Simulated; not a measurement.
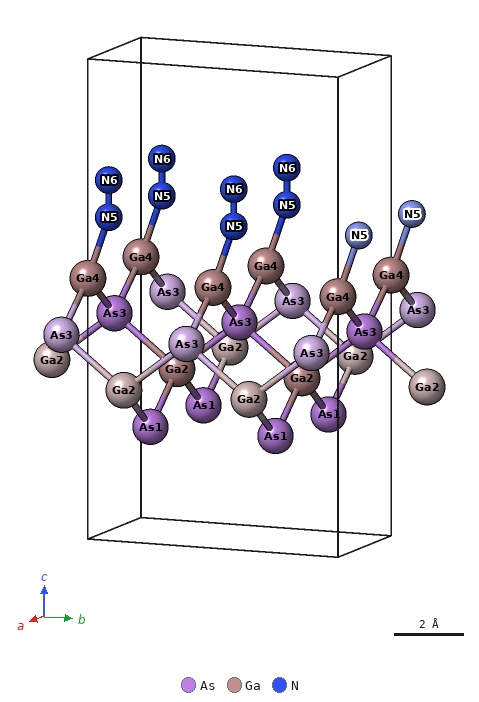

*The input geometry (ball-and-stick view of the 1 × 2 repeat of the cell, with the vacuum cut short, seen slightly off an axis; neighbours outside the cell are drawn fainter; atoms are numbered from 1 in the order of the input). An atom can appear more than once, as a periodic image.*

Geometry relaxation of GaAsN (part 1 of 2)

The run: geometry relaxation of GaAsN (slab, 6 atoms in the cell). Method and program: DFT LDA, scalar-relativistic, plane waves, PAW, PAW set soft_1, no spin polarisation.

The structure derives from an entry of the Crystallography Open Database. The input holds or restrains some coordinates. Forces given for the steps count only the free coordinates. Figures and captions count atoms from 1; the log counts them from 0 in places.

### Input
```yaml
crystal:
  lattice:
    - [3.9617670078, 0.0, 0.0]
    - [0.0, 3.9617670078, 0.0]
    - [0.0, 0.0, 20.8611875407]
  atoms:
    - { symbol: As, position: [0.0, 0.5, 0.1917436384] }
    - { symbol: Ga, position: [0.5, 0.5, 0.2588872828] }
    - { symbol: As, position: [0.5, 0.0, 0.3311748275] }
    - { symbol: Ga, position: [0.0, 0.0, 0.3960075391] }
    - { symbol: "N", position: [0.0, 0.1666666667, 0.4849003468] }
    - { symbol: "N", position: [0.0, 0.1666666667, 0.5376298474] }
basis:
  ecutwfc: 420
kpoints:
  mp_grid: { grid: [7, 7, 1] }
hamiltonian:
  xc: lda
  pseudopotentials: { kind: paw, paw: { folder: soft_1 } }
scf:
  occupations: { method: gaussian, width: 0.05 }
output:
  forces: true
  eigenvalues: true
relax:
  adjacent_minimum: "off"
  f_tol: 0.025
  max_steps: 16
  constraints: [{ sites: [0, 1, 2, 3] }, { sites: [4, 5], fix: xy }]
efield:
  axis: 3
  dipole_correction: true
  ramp_width: 0.04
```

Launched with:
```bash
dft run input.yaml --threads 1 --pin off --max-ram 3072MiB --backend cpu --events-out ev --progress --plain --runs-dir out
```

### Output
```
Warning: [file] the record states the generating functional pbe (its physics header spells it `PBE`), which answers neither for hamiltonian.xc's functional nor for the lda family's — results may be inconsistent (PPs are generated against a specific XC)
Warning: [file] the record states the generating functional pbe (its physics header spells it `PBE`), which answers neither for hamiltonian.xc's functional nor for the lda family's — results may be inconsistent (PPs are generated against a specific XC)
Warning: [file] the record states the generating functional pbe (its physics header spells it `PBE`), which answers neither for hamiltonian.xc's functional nor for the lda family's — results may be inconsistent (PPs are generated against a specific XC)
Engine: dft, aarch64-unknown-linux-gnu
Pseudopotentials: kind: paw
Pseudopotential: As, paw, valence charge 15, recommended cutoff 420 eV (normal), [file]
Pseudopotential: Ga, paw, valence charge 13, recommended cutoff 420 eV (normal), [file]
Pseudopotential: N, paw, valence charge 5, recommended cutoff 420 eV (normal), [file]
Functional definition: SPW92
  exchange = slater_x
  correlation = pw_c
Crystal: 6 atoms, lattice volume = 327.429 Å³
Basis set: ecut = 420 eV, 6429 PW (Γ)
Bands: 40, of which v1, the nominal top of the filled ones, is band 33 counted from 1 (32 counted from 0)
Symmetry: 2 space group operations
Space group: Pm (ITA 6), of the structure as read, at distance tolerance 6.9e-5 Å
k-points: 16 of 49 (time reversal used)
Non-local potential: As, projectors of the file, l = 0: 2, l = 1: 2, l = 2: 3, l = 3: 1
Non-local potential: Ga, projectors of the file, l = 0: 2, l = 1: 2, l = 2: 3, l = 3: 1
Non-local potential: N, projectors of the file, l = 0: 2, l = 1: 2, l = 2: 1
PAW form: soft (Blöchl's): semilocal exchange-correlation on the pseudo side does not see the compensation charge
PAW frozen core: As, regenerated for the run's functional, and the local potential with it (the file was generated under x = pbe(κ = 0.804, μ = 0.2195149727645171), c = pbe(β = 0.06672455060314922))
PAW frozen core: Ga, regenerated for the run's functional, and the local potential with it (the file was generated under x = pbe(κ = 0.804, μ = 0.2195149727645171), c = pbe(β = 0.06672455060314922))
PAW frozen core: N, regenerated for the run's functional, and the local potential with it (the file was generated under x = pbe(κ = 0.804, μ = 0.2195149727645171), c = pbe(β = 0.06672455060314922))
PAW one-centre angular grid: As, 590 points (default); XC on 64 Gauss nodes
PAW one-centre angular grid: Ga, 590 points (default); XC on 64 Gauss nodes
PAW one-centre angular grid: N, 110 points (default); XC on 64 Gauss nodes
Initial density: superposition of atomic densities (neutral atoms: chi_scale 0, normalization atom)
Initial wavefunctions: pseudopotential atomic-orbital guess
Functional: x = slater, c = lda
SCF iter   1: F=—  HF=-17708.043498 eV  |F-HF|=—  |Δ(HF+E_count)|=         —  Δρ=3.83e-2  dr2=9.78e0  ethr=3.10e-3  p=0.000 e·Å  D=3.14e-7 V/Å  ΔV_dip=-0.00 eV  dr2_dipole=2.76e0  V_vac-E_F(+/−)=5.76/5.76 eV  ⟨swp⟩=7.7  Hψ=2847  notcnv=0
efield: sawtooth ramp at fractional position 0.8447 (placed from the atoms, in the widest stretch of the axis that holds none; the zero of the levels goes with the place), width 0.0400; the density the first Hamiltonian is built on has a dipole p = 0.000 e·Å; the dipole correction subtracts the counter field D = 3.14e-7 V/Å, which shifts the + side's vacuum level by -0.00 eV against the − side's; the planar-averaged density in the ramp window peaks in size at 1.3e-6 e/Å³
preconditioner: auto → LDOS  [insulator: Δε(μ)=0.118 eV  Ē_g=12.626 eV  σ=0.050 eV  W_gap=0.59  n_scr=48 (ndim 8)  ℏωp=13.6 eV  f_vac=0.557  D(μ)=3.70/eV (n_scr^D=8)  ε∞_Penn≈2.2  β→1.0]
SCF iter   2: F=—  HF=-17706.731869 eV  |F-HF|=—  |Δ(HF+E_count)|=    1.31e0  Δρ=1.76e-2  dr2=1.18e0  ethr=3.10e-3  p=0.113 e·Å  D=6.27e-2 V/Å  ΔV_dip=-1.31 eV  dr2_dipole=1.12e-1  V_vac-E_F(+/−)=4.43/5.74 eV  ⟨swp⟩=3.1  Hψ=1300  notcnv=0  defer=30
SCF iter   3: F=—  HF=-17706.635467 eV  |F-HF|=—  |Δ(HF+E_count)|=   9.64e-2  Δρ=1.08e-2  dr2=7.85e-1  ethr=1.79e-3  p=0.091 e·Å  D=5.04e-2 V/Å  ΔV_dip=-1.05 eV  dr2_dipole=2.00e-1  V_vac-E_F(+/−)=4.58/5.64 eV  ⟨swp⟩=3.0  Hψ=1158  notcnv=0  defer=30
SCF iter   4: F=—  HF=-17706.437831 eV  |F-HF|=—  |Δ(HF+E_count)|=   1.98e-1  Δρ=3.10e-3  dr2=8.00e-2  ethr=1.19e-3  p=0.109 e·Å  D=6.04e-2 V/Å  ΔV_dip=-1.26 eV  dr2_dipole=1.56e-2  V_vac-E_F(+/−)=4.45/5.71 eV  ⟨swp⟩=3.0  Hψ=1236  notcnv=0  defer=32
SCF iter   5: F=—  HF=-17706.423752 eV  |F-HF|=—  |Δ(HF+E_count)|=   1.41e-2  Δρ=1.67e-3  dr2=2.21e-2  ethr=1.21e-4  p=0.114 e·Å  D=6.31e-2 V/Å  ΔV_dip=-1.32 eV  dr2_dipole=1.30e-3  V_vac-E_F(+/−)=4.40/5.72 eV  ⟨swp⟩=2.0  Hψ=1040  notcnv=0  defer=32
SCF iter   6: F=—  HF=-17706.421046 eV  |F-HF|=—  |Δ(HF+E_count)|=   2.71e-3  Δρ=7.77e-4  dr2=6.23e-3  ethr=3.34e-5  p=0.115 e·Å  D=6.34e-2 V/Å  ΔV_dip=-1.32 eV  dr2_dipole=1.26e-4  V_vac-E_F(+/−)=4.41/5.74 eV  ⟨swp⟩=2.0  Hψ=688  notcnv=0  defer=32
SCF iter   7: F=—  HF=-17706.420727 eV  |F-HF|=—  |Δ(HF+E_count)|=   3.20e-4  Δρ=4.49e-4  dr2=1.50e-3  ethr=9.44e-6  p=0.115 e·Å  D=6.33e-2 V/Å  ΔV_dip=-1.32 eV  dr2_dipole=1.10e-4  V_vac-E_F(+/−)=4.43/5.75 eV  ⟨swp⟩=1.2  Hψ=641  notcnv=0  defer=32
SCF iter   8: F=—  HF=-17706.420581 eV  |F-HF|=—  |Δ(HF+E_count)|=   1.46e-4  Δρ=2.49e-4  dr2=5.78e-4  ethr=2.27e-6  p=0.114 e·Å  D=6.29e-2 V/Å  ΔV_dip=-1.31 eV  dr2_dipole=2.37e-4  V_vac-E_F(+/−)=4.45/5.76 eV  ⟨swp⟩=2.0  Hψ=907  notcnv=0  defer=32
SCF iter   9: F=—  HF=-17706.420589 eV  |F-HF|=—  |Δ(HF+E_count)|=   7.98e-6  Δρ=1.66e-4  dr2=2.22e-4  ethr=8.76e-7  p=0.113 e·Å  D=6.22e-2 V/Å  ΔV_dip=-1.30 eV  dr2_dipole=9.50e-5  V_vac-E_F(+/−)=4.46/5.76 eV  ⟨swp⟩=2.0  Hψ=698  notcnv=0  defer=32
SCF iter  10: F=—  HF=-17706.420600 eV  |F-HF|=—  |Δ(HF+E_count)|=   1.11e-5  Δρ=9.65e-5  dr2=5.46e-5  ethr=3.37e-7  p=0.112 e·Å  D=6.17e-2 V/Å  ΔV_dip=-1.29 eV  dr2_dipole=1.20e-5  V_vac-E_F(+/−)=4.47/5.76 eV  ⟨swp⟩=1.0  Hψ=608  notcnv=0  defer=32
SCF iter  11: F=-17706.420604 eV  HF=-17706.420601 eV  |F-HF|=2.96e-6  |Δ(HF+E_count)|=   1.53e-6  Δρ=2.62e-5  dr2=2.69e-6  ethr=2.37e-8  p=0.111 e·Å  D=6.14e-2 V/Å  ΔV_dip=-1.28 eV  dr2_dipole=2.06e-8  V_vac-E_F(+/−)=4.47/5.75 eV  ⟨swp⟩=14.6  Hψ=3246  notcnv=0
SCF 1 converged in 11 iterations: F = -17706.420604 eV  dr2 = 2.69e-6
  greatest PAW one-centre occupation: 0.999 electrons in one spin orbital (limit 2), on the As atom at site 0 (counted from 0), in its partial waves of l = 2
relax step   1: F+E_penalty+E_count = -17706.42060418 eV  Δ(F+E_penalty+E_count) = +0.000e0 eV  max|allowed force component| = 2.436e0 eV/Å  Δτ_max = 0.0000 Å  (11 SCF iters, dr2 threshold 1.56e-5 eV, accepted)
Initial density: handed on by an earlier stage of this run
Initial wavefunctions: those handed on with the density
iter 1 solved again at ethr=2.18e-5 eV; its pass at ethr=3.10e-3 eV (dr2=1.44e-2 eV) is discarded
SCF iter   1: F=—  HF=-17706.448039 eV  |F-HF|=—  |Δ(HF+E_count)|=         —  Δρ=3.27e-3  dr2=1.45e-2  ethr=2.18e-5  p=0.111 e·Å  D=6.14e-2 V/Å  ΔV_dip=-1.28 eV  dr2_dipole=1.91e-3  V_vac-E_F(+/−)=4.49/5.77 eV  ⟨swp⟩=1.0  Hψ=2109  notcnv=0  defer=32
efield: sawtooth ramp at fractional position 0.8447 (handed on by an earlier solve), width 0.0400; the density the first Hamiltonian is built on has a dipole p = 0.111 e·Å; the dipole correction subtracts the counter field D = 6.14e-2 V/Å, which shifts the + side's vacuum level by -1.28 eV against the − side's; the planar-averaged density in the ramp window peaks in size at 1.5e-6 e/Å³
preconditioner: auto → LDOS  [insulator: Δε(μ)=0.057 eV  Ē_g=12.682 eV  σ=0.050 eV  W_gap=0.58  n_scr=48 (ndim 8)  ℏωp=13.6 eV  f_vac=0.577  D(μ)=3.43/eV (n_scr^D=8)  ε∞_Penn≈2.2  β→1.0]
SCF iter   2: F=—  HF=-17706.445700 eV  |F-HF|=—  |Δ(HF+E_count)|=   2.34e-3  Δρ=1.44e-3  dr2=6.67e-3  ethr=2.18e-5  p=0.102 e·Å  D=5.63e-2 V/Å  ΔV_dip=-1.17 eV  dr2_dipole=4.13e-4  V_vac-E_F(+/−)=4.59/5.77 eV  ⟨swp⟩=2.9  Hψ=1068  notcnv=0  defer=32
SCF iter   3: F=—  HF=-17706.444276 eV  |F-HF|=—  |Δ(HF+E_count)|=   1.42e-3  Δρ=3.74e-4  dr2=6.96e-4  ethr=1.01e-5  p=0.103 e·Å  D=5.67e-2 V/Å  ΔV_dip=-1.18 eV  dr2_dipole=2.72e-4  V_vac-E_F(+/−)=4.58/5.76 eV  ⟨swp⟩=2.0  Hψ=1021  notcnv=0  defer=32
SCF iter   4: F=—  HF=-17706.444279 eV  |F-HF|=—  |Δ(HF+E_count)|=   2.95e-6  Δρ=1.53e-4  dr2=2.32e-4  ethr=1.05e-6  p=0.101 e·Å  D=5.60e-2 V/Å  ΔV_dip=-1.17 eV  dr2_dipole=7.68e-5  V_vac-E_F(+/−)=4.59/5.76 eV  ⟨swp⟩=2.0  Hψ=886  notcnv=0  defer=32
SCF iter   5: F=-17706.444239 eV  HF=-17706.444276 eV  |F-HF|=3.69e-5  |Δ(HF+E_count)|=   3.07e-6  Δρ=6.12e-5  dr2=3.36e-5  ethr=1.52e-7  p=0.101 e·Å  D=5.56e-2 V/Å  ΔV_dip=-1.16 eV  dr2_dipole=1.06e-5  V_vac-E_F(+/−)=4.60/5.76 eV  ⟨swp⟩=10.2  Hψ=2945  notcnv=0
SCF 2 converged in 5 iterations: F = -17706.444239 eV  dr2 = 3.36e-5
relax step   2: F+E_penalty+E_count = -17706.44423919 eV  Δ(F+E_penalty+E_count) = -2.364e-2 eV  max|allowed force component| = 6.620e-2 eV/Å  Δτ_max = 0.0288 Å  (5 SCF iters, dr2 threshold 1.00e-4 eV, accepted)
SCF iter   1: F=—  HF=-17706.444515 eV  |F-HF|=—  |Δ(HF+E_count)|=         —  Δρ=5.96e-4  dr2=2.87e-4  ethr=9.25e-6  p=0.101 e·Å  D=5.56e-2 V/Å  ΔV_dip=-1.16 eV  dr2_dipole=7.37e-6  V_vac-E_F(+/−)=4.59/5.75 eV  ⟨swp⟩=2.0  Hψ=1333  notcnv=0  defer=24
efield: sawtooth ramp at fractional position 0.8447 (handed on by an earlier solve), width 0.0400; the density the first Hamiltonian is built on has a dipole p = 0.101 e·Å; the dipole correction subtracts the counter field D = 5.56e-2 V/Å, which shifts the + side's vacuum level by -1.16 eV against the − side's; the planar-averaged density in the ramp window peaks in size at 1.7e-6 e/Å³
preconditioner: auto → LDOS  [insulator: Δε(μ)=0.056 eV  Ē_g=12.690 eV  σ=0.050 eV  W_gap=0.57  n_scr=48 (ndim 8)  ℏωp=13.6 eV  f_vac=0.576  D(μ)=3.56/eV (n_scr^D=8)  ε∞_Penn≈2.2  β→1.0]
SCF iter   2: F=—  HF=-17706.444476 eV  |F-HF|=—  |Δ(HF+E_count)|=   3.87e-5  Δρ=2.07e-4  dr2=1.01e-4  ethr=4.36e-7  p=0.100 e·Å  D=5.54e-2 V/Å  ΔV_dip=-1.16 eV  dr2_dipole=2.55e-7  V_vac-E_F(+/−)=4.60/5.75 eV  ⟨swp⟩=2.0  Hψ=1085  notcnv=0  defer=24
SCF iter   3: F=—  HF=-17706.444465 eV  |F-HF|=—  |Δ(HF+E_count)|=   1.13e-5  Δρ=5.89e-5  dr2=8.03e-6  ethr=1.54e-7  p=0.100 e·Å  D=5.54e-2 V/Å  ΔV_dip=-1.16 eV  dr2_dipole=1.40e-7  V_vac-E_F(+/−)=4.60/5.75 eV  ⟨swp⟩=2.0  Hψ=946  notcnv=0  defer=24
SCF iter   4: F=—  HF=-17706.444549 eV  |F-HF|=—  |Δ(HF+E_count)|=   8.43e-5  Δρ=1.59e-5  dr2=9.13e-7  ethr=1.22e-8  p=0.100 e·Å  D=5.54e-2 V/Å  ΔV_dip=-1.16 eV  dr2_dipole=2.46e-7  V_vac-E_F(+/−)=4.60/5.75 eV  ⟨swp⟩=2.0  Hψ=971  notcnv=0  defer=24
SCF iter   5: F=—  HF=-17706.444549 eV  |F-HF|=—  |Δ(HF+E_count)|=   3.74e-7  Δρ=7.20e-6  dr2=4.05e-7  ethr=1.38e-9  p=0.100 e·Å  D=5.54e-2 V/Å  ΔV_dip=-1.16 eV  dr2_dipole=8.75e-8  V_vac-E_F(+/−)=4.60/5.75 eV  ⟨swp⟩=2.0  Hψ=913  notcnv=0  defer=24
SCF iter   6: F=—  HF=-17706.444549 eV  |F-HF|=—  |Δ(HF+E_count)|=   1.65e-7  Δρ=3.56e-6  dr2=1.00e-7  ethr=6.14e-10  p=0.100 e·Å  D=5.54e-2 V/Å  ΔV_dip=-1.16 eV  dr2_dipole=2.81e-8  V_vac-E_F(+/−)=4.60/5.75 eV  ⟨swp⟩=1.2  Hψ=611  notcnv=0  defer=24
SCF iter   7: F=-17706.444550 eV  HF=-17706.444549 eV  |F-HF|=7.24e-9  |Δ(HF+E_count)|=   1.14e-7  Δρ=9.35e-7  dr2=6.47e-9  ethr=1.52e-10  p=0.100 e·Å  D=5.54e-2 V/Å  ΔV_dip=-1.16 eV  dr2_dipole=1.75e-9  V_vac-E_F(+/−)=4.60/5.75 eV  ⟨swp⟩=9.3  Hψ=2315  notcnv=0
SCF 3 converged in 7 iterations: F = -17706.444550 eV  dr2 = 6.47e-9
relax step   3: F+E_penalty+E_count = -17706.44454950 eV  Δ(F+E_penalty+E_count) = -3.103e-4 eV  max|allowed force component| = 7.787e-2 eV/Å  Δτ_max = 0.0045 Å  (7 SCF iters, accepted)
```

Timing: the LDA relaxation behind this (6 atoms in its input) took 85 s on one thread of Arm Neoverse V2, with a peak memory of 0.51 GiB. The host was shared, and the program was a development build.
